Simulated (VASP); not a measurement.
# Structure of YNiC₂

YNiC₂ in the orthorhombic space group Amm2; a = 3.556 Å, b = 4.482 Å and c = 5.931 Å. Cell and atoms were relaxed with PBEsol in VASP.

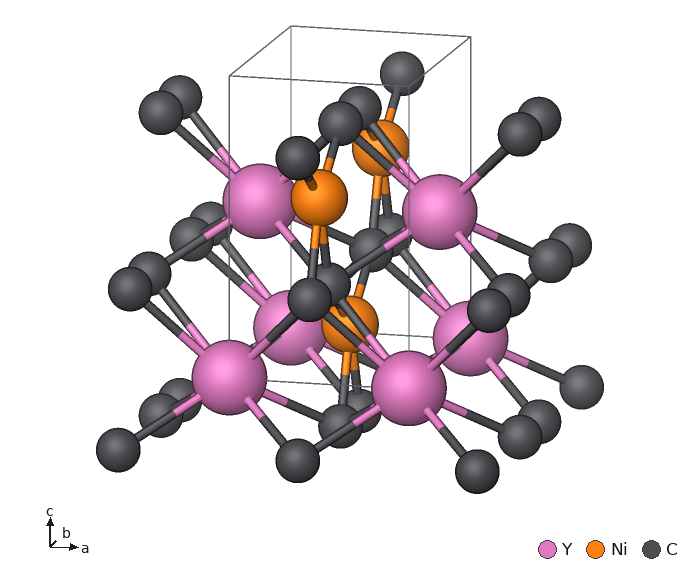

The frame is the conventional cell. Atoms beyond the cell are drawn where they complete the neighbours of those inside.

Around each Y lie eight C, 2.61–2.64 Å away. Around each Ni lie four C, 1.92–1.97 Å away. Each C is bound to one C, two Ni and four Y. The bonds link all atoms into one three-dimensional net.

The conventional cell holds 2 formula units in 94.6 Å³, which makes a density of 6.03 g/cm³.

The run (VASP, whole script (driven by ASE), PBEsol, spin-polarised, YNiC2, 4 atoms, k-mesh 8×8×8, cutoff 520 eV) took 4.4 min on 4 MPI ranks of AMD EPYC 9R45 (Zen 5), shared host.
